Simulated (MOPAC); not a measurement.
# C6H12 (2-hexene) at PM6-ORG

What is the adiabatic ionisation energy of C6H12 (2-hexene) at PM6-ORG? 

The results are computed with MOPAC 23.2.5.

8 further runs of the same task are left out: 2 that didn't finish, 6 set aside as unsound or not needed.

**Measured values to compare with.**

From CRC Handbook of Chemistry and Physics, for the gas at 298.15 K: heat of formation -12.9 kcal/mol.

The results are compared with them further down.

**1. The system as given**

C6H12 has 18 atoms, charge 0, and is taken as a singlet. SMILES: `C/C=C/CCC`. All atoms were displaced at random from a relaxed shape. The run starts from this shape.

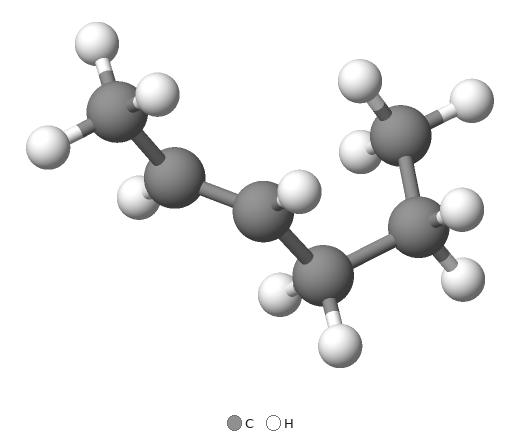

The structure, seen from a chosen angle (carbon grey, hydrogen white).

**2. A geometry optimisation at PM6-ORG**

Contents of c6h12.mop:

```
PM6-ORG GNORM=0.05 MULLIK PRECISE DISP CYCLES=300 AUX(PRECISION=6) THREADS=1
C6H12 optimise

C      0.388898 1     0.142111 1     2.814034 1
C     -0.097099 1    -0.441771 1     1.533265 1
C      0.630590 1    -0.498784 1     0.434756 1
C      0.127561 1    -1.050299 1    -0.877242 1
C      0.144003 1    -0.006934 1    -1.964024 1
C     -0.851405 1     1.107488 1    -1.674712 1
H     -0.268839 1     0.939530 1     3.156641 1
H      0.387311 1    -0.619085 1     3.601548 1
H      1.417527 1     0.520748 1     2.732447 1
H     -1.101481 1    -0.833080 1     1.550852 1
H      1.631563 1    -0.106689 1     0.410233 1
H      0.779950 1    -1.890490 1    -1.185724 1
H     -0.868763 1    -1.463891 1    -0.750944 1
H      1.130866 1     0.388130 1    -2.102451 1
H     -0.151280 1    -0.478560 1    -2.928082 1
H     -0.566361 1     1.624992 1    -0.751989 1
H     -1.858775 1     0.745500 1    -1.586978 1
H     -0.842650 1     1.869616 1    -2.489196 1
```

Run with:

```sh
$ mopac c6h12.mop
```

c6h12.out:

```text
MOPAC v23.2.5
PM6-ORG CALCULATION RESULTS
[...]
 *  GNORM      - EXIT WHEN GRADIENT NORM DROPS BELOW 0.050
[...]
           Empirical Formula: C6 H12  =    18 atoms
      MOLECULAR POINT GROUP   :   C1
[...]
 CYCLE:     1 TIME:   0.012 TIME LEFT:  2.00D  GRAD.:   120.782 HEAT: -12.10850
[...]
 CYCLE:    78 TIME:   0.004 TIME LEFT:  2.00D  GRAD.:     0.099 HEAT: -14.47835
[...]
     SCF FIELD WAS ACHIEVED
[...]
                              SUM =        -14.47835 KCAL/MOL = FINAL HEAT OF FORMATION
          TOTAL ENERGY            =       -896.65949 EV
          ELECTRONIC ENERGY       =      -4127.48501 EV
          CORE-CORE REPULSION     =       3230.82551 EV
          COSMO AREA              =        148.41 SQUARE ANGSTROMS
          COSMO VOLUME            =        139.09 CUBIC ANGSTROMS
          GRADIENT NORM           =          0.09851          =       0.02322 PER ATOM
          IONIZATION POTENTIAL    =          9.666208 EV
          HOMO LUMO ENERGIES (EV) =         -9.666  1.836
          NO. OF FILLED LEVELS    =         18
          MOLECULAR WEIGHT        =         84.1608         POINT GROUP:  C1
[...]
                             CARTESIAN COORDINATES
   1    C        0.407457406     0.125164738     2.830536892
   2    C       -0.100011547    -0.414152519     1.533282191
   3    C        0.647007214    -0.524259432     0.434282434
   4    C        0.134425235    -1.064296551    -0.865702941
   5    C        0.148182138     0.015377356    -1.962236945
   6    C       -0.886354301     1.115499183    -1.706023295
   7    H       -0.197240274     0.980837063     3.154197374
   8    H        0.338492249    -0.636239805     3.616889946
   9    H        1.451716785     0.457584868     2.784723046
  10    H       -1.143327273    -0.721287367     1.543736484
  11    H        1.689066130    -0.211034335     0.424047197
  12    H        0.773938420    -1.907874722    -1.178206622
  13    H       -0.881944254    -1.485674926    -0.766472264
[...]
              NET ATOMIC CHARGES AND DIPOLE CONTRIBUTIONS
  ATOM NO.   TYPE          CHARGE      No. of ELECS.   s-Pop       p-Pop
    1          C          -0.154342        4.1543     0.97449     3.17985
    2          C          -0.070261        4.0703     1.03575     3.03451
    3          C          -0.085726        4.0857     1.03989     3.04583
    4          C          -0.092609        4.0926     0.99766     3.09495
    5          C          -0.072256        4.0723     0.99805     3.07420
    6          C          -0.158401        4.1584     0.98057     3.17783
    7          H           0.057181        0.9428     0.94282
    8          H           0.057368        0.9426     0.94263
    9          H           0.054873        0.9451     0.94513
   10          H           0.057930        0.9421     0.94207
   11          H           0.059575        0.9404     0.94043
   12          H           0.051808        0.9482     0.94819
[...]
 DIPOLE           X         Y         Z       TOTAL
 POINT-CHG.    -0.000     0.005    -0.015     0.016
 HYBRID        -0.021     0.042     0.065     0.080
 SUM           -0.021     0.047     0.050     0.072
[...]
 * JOB ENDED NORMALLY *
[...]
```

Run time: 0.47 s. Hardware: 1 thread of Arm Neoverse N1, shared host.

The path in brief:

```csv
step,energy from the first frame kept (eV),largest force (eV/Å)
0,0.0000,3.3299
4,-0.0863,1.1016
8,-0.0981,0.1516
12,-0.0999,0.0710
16,-0.1008,0.0313
20,-0.1012,0.0154
24,-0.1015,0.0161
28,-0.1021,0.0175
32,-0.1023,0.0066
36,-0.1023,0.0045
40,-0.1023,0.0073
44,-0.1024,0.0067
48,-0.1024,0.0064
52,-0.1025,0.0046
56,-0.1026,0.0080
60,-0.1026,0.0281
64,-0.1028,0.0077
68,-0.1027,0.0048
72,-0.1028,0.0026
76,-0.1028,0.0029
77,-0.1028,0.0023
```

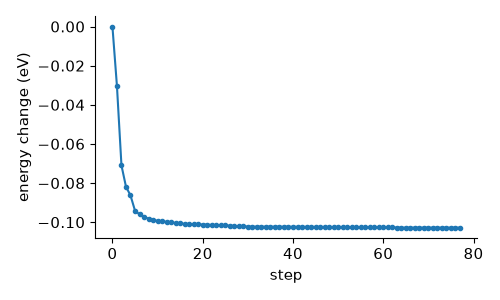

Energy along the run.

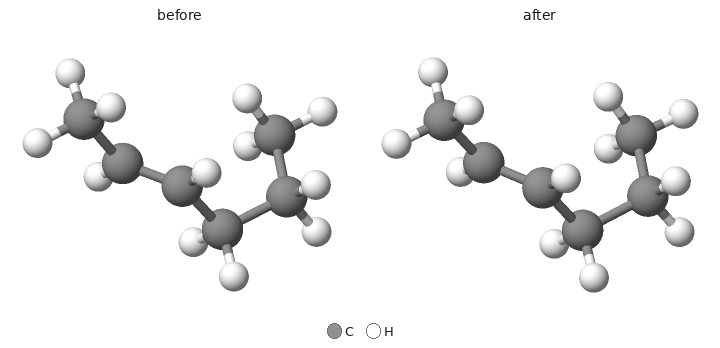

Before and after, at one scale.

After the run. Some bond lengths: C1–C2 1.494 Å, C2–C3 1.333 Å, C3–C4 1.498 Å, C4–C5 1.539 Å, C5–C6 1.532 Å, C1–H7 1.097 Å, C1–H8 1.097 Å, C1–H9 1.097 Å, C2–H10 1.088 Å, C3–H11 1.088 Å, C4–H12 1.104 Å, C4–H13 1.105 Å, C5–H14 1.103 Å, C5–H15 1.102 Å, C6–H16 1.095 Å, C6–H17 1.095 Å. Some angles: C1–C2–C3 123.7°, C2–C3–C4 123.6°, C3–C4–C5 111.2°, C4–C5–C6 112.3°, C1–C2–H10 114.8°, C3–C2–H10 121.5°, C2–C1–H7 110.5°, C2–C1–H8 110.5°, C2–C1–H9 113.4°, C2–C3–H11 121.4°.

**3. The doublet cation: a structure relaxation at PM6-ORG**

Contents of c6h12.mop:

```
pm6-org cycles=300 disp charge=1 gnorm=0.05 uhf doublet aux(precision=9) threads=1
C6H12 charge 1

C      0.407457 +1     0.125165 +1     2.830537 +1
C     -0.100012 +1    -0.414153 +1     1.533282 +1
C      0.647007 +1    -0.524259 +1     0.434282 +1
C      0.134425 +1    -1.064297 +1    -0.865703 +1
C      0.148182 +1     0.015377 +1    -1.962237 +1
C     -0.886354 +1     1.115499 +1    -1.706023 +1
H     -0.197240 +1     0.980837 +1     3.154197 +1
H      0.338492 +1    -0.636240 +1     3.616890 +1
H      1.451717 +1     0.457585 +1     2.784723 +1
H     -1.143327 +1    -0.721287 +1     1.543736 +1
H      1.689066 +1    -0.211034 +1     0.424047 +1
H      0.773938 +1    -1.907875 +1    -1.178207 +1
H     -0.881944 +1    -1.485675 +1    -0.766472 +1
H      1.152743 +1     0.461196 +1    -2.051554 +1
H     -0.055804 +1    -0.459746 +1    -2.935605 +1
H     -0.674924 +1     1.668715 +1    -0.784519 +1
H     -1.898180 +1     0.705370 +1    -1.617545 +1
H     -0.893632 +1     1.839623 +1    -2.526643 +1
```

Run with:

```sh
$ mopac c6h12.mop
```

c6h12.out (excerpt; [...] marks lines left out):

```text
MOPAC v23.2.5
PM6-ORG CALCULATION RESULTS
[...]
 *  GNORM      - EXIT WHEN GRADIENT NORM DROPS BELOW 0.050
[...]
           Empirical Formula: C6 H12  =    18 atoms
      MOLECULAR POINT GROUP   :   C1
[...]
 CYCLE:     1 TIME:   0.016 TIME LEFT:  2.00D  GRAD.:   209.587 HEAT:  197.8998
[...]
 CYCLE:   260 TIME:   0.004 TIME LEFT:  2.00D  GRAD.:     0.045 HEAT:  189.9232
[...]
     SCF FIELD WAS ACHIEVED
[...]
                              SUM =        189.92317 KCAL/MOL = FINAL HEAT OF FORMATION
          TOTAL ENERGY            =       -887.81679 EV
          ELECTRONIC ENERGY       =      -4077.44911 EV
          CORE-CORE REPULSION     =       3189.63231 EV
          COSMO AREA              =        150.41 SQUARE ANGSTROMS
          COSMO VOLUME            =        138.46 CUBIC ANGSTROMS
          GRADIENT NORM           =          0.04517          =       0.01065 PER ATOM
          IONIZATION POTENTIAL    =         16.101116 EV
          ALPHA SOMO LUMO (EV)    =        -16.101 -6.331
          BETA  SOMO LUMO (EV)    =        -16.371 -7.978
          NO. OF ALPHA ELECTRONS  =         18
          NO. OF BETA  ELECTRONS  =         17
          MOLECULAR WEIGHT        =         84.1608         POINT GROUP:  C1
[...]
                             CARTESIAN COORDINATES
[...]
              NET ATOMIC CHARGES AND DIPOLE CONTRIBUTIONS
  ATOM NO.   TYPE          CHARGE      No. of ELECS.   s-Pop       p-Pop
    1          C          -0.229955        4.2300     0.98598     3.24397
    2          C           0.184929        3.8151     1.10644     2.70863
    3          C           0.203692        3.7963     1.11805     2.67826
    4          C          -0.180068        4.1801     1.01479     3.16528
    5          C          -0.055604        4.0556     0.99905     3.05655
    6          C          -0.168051        4.1681     0.98100     3.18705
    7          H           0.145553        0.8544     0.85445
    8          H           0.148247        0.8518     0.85175
    9          H           0.113857        0.8861     0.88614
   10          H           0.105030        0.8950     0.89497
   11          H           0.110187        0.8898     0.88981
   12          H           0.142686        0.8573     0.85731
[...]
                    (S**2)  =    0.753941
[...]
 * JOB ENDED NORMALLY *
[...]
```

Wall time 2.3 s (1 thread of Arm Neoverse N1, shared host).

Step by step:

```csv
step,energy from the first frame kept (eV),largest force (eV/Å)
0,0.0000,6.2367
11,-0.3221,0.0838
22,-0.3231,0.0347
33,-0.3268,0.0217
44,-0.3281,0.0208
55,-0.3291,0.0124
66,-0.3298,0.0072
77,-0.3334,0.0560
88,-0.3380,0.0322
99,-0.3387,0.0124
110,-0.3389,0.0065
121,-0.3392,0.0123
132,-0.3394,0.0128
143,-0.3396,0.0164
154,-0.3400,0.0196
165,-0.3405,0.0357
176,-0.3410,0.0219
187,-0.3417,0.0263
198,-0.3433,0.0289
209,-0.3444,0.0273
220,-0.3454,0.0646
231,-0.3457,0.0048
242,-0.3458,0.0038
253,-0.3459,0.0060
259,-0.3459,0.0009
```

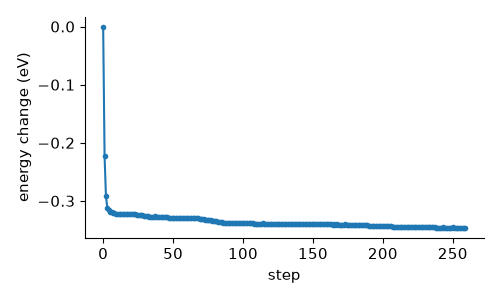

Energy along the run.

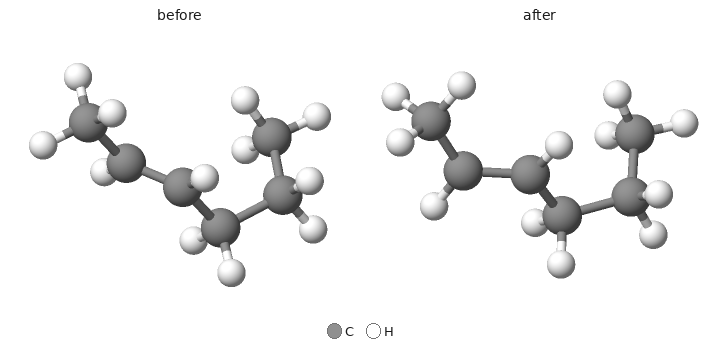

Before and after, at one scale.

After the run. Some bond lengths: C1–C2 1.453 Å, C2–C3 1.421 Å, C3–C4 1.457 Å, C4–C5 1.539 Å, C5–C6 1.529 Å, C1–H7 1.111 Å, C1–H8 1.112 Å, C1–H9 1.104 Å, C2–H10 1.097 Å, C3–H11 1.100 Å, C4–H12 1.122 Å, C4–H13 1.112 Å, C5–H14 1.104 Å, C5–H15 1.106 Å, C6–H16 1.095 Å, C6–H17 1.097 Å. Some angles: C1–C2–C3 122.5°, C2–C3–C4 122.4°, C3–C4–C5 114.2°, C4–C5–C6 111.5°, C1–C2–H10 117.8°, C3–C2–H10 119.7°, C2–C1–H7 110.9°, C2–C1–H8 110.1°, C2–C1–H9 115.8°, C2–C3–H11 118.9°.

**4. Summary of results**

At PM6-ORG:

| quantity | value |
| --- | --- |
| run 1, PM6-ORG: total energy at the end | -32.95163 Eh |
| run 1, PM6-ORG: dipole moment | 0.07 D |
| run 1, PM6-ORG: HOMO energy | -9.67 eV |
| run 1, PM6-ORG: LUMO energy | 1.84 eV |
| run 1, PM6-ORG: HOMO–LUMO gap | 11.50 eV |
| run 1, PM6-ORG: dispersion energy | -124.63 kJ/mol |
| run 1, PM6-ORG: heat of formation | -14.5 kcal/mol |
| doublet cation: total energy at the end | -32.62667 Eh |
| doublet cation: HOMO energy (over α and β) | -16.10 eV |
| doublet cation: LUMO energy (over α and β) | -7.98 eV |
| doublet cation: dispersion energy | -122.68 kJ/mol |
| doublet cation: heat of formation | 189.9 kcal/mol |
| doublet cation: ⟨S²⟩ | 0.754 |
| adiabatic ionisation energy (to the doublet cation, no zero-point term) | 8.864 eV |

**Reading.** The adiabatic ionisation energy (to the doublet cation, no zero-point term) is 8.86 eV (855 kJ/mol). The optimisation (run 1, PM6-ORG) took 77 steps and changed the energy by -0.103 eV. The measured heat of formation at 298 K is -12.9 kcal/mol (CRC Handbook of Chemistry and Physics); the method is off by -1.6 kcal/mol. The optimisation (doublet cation) took 259 steps and changed the energy by -0.346 eV.
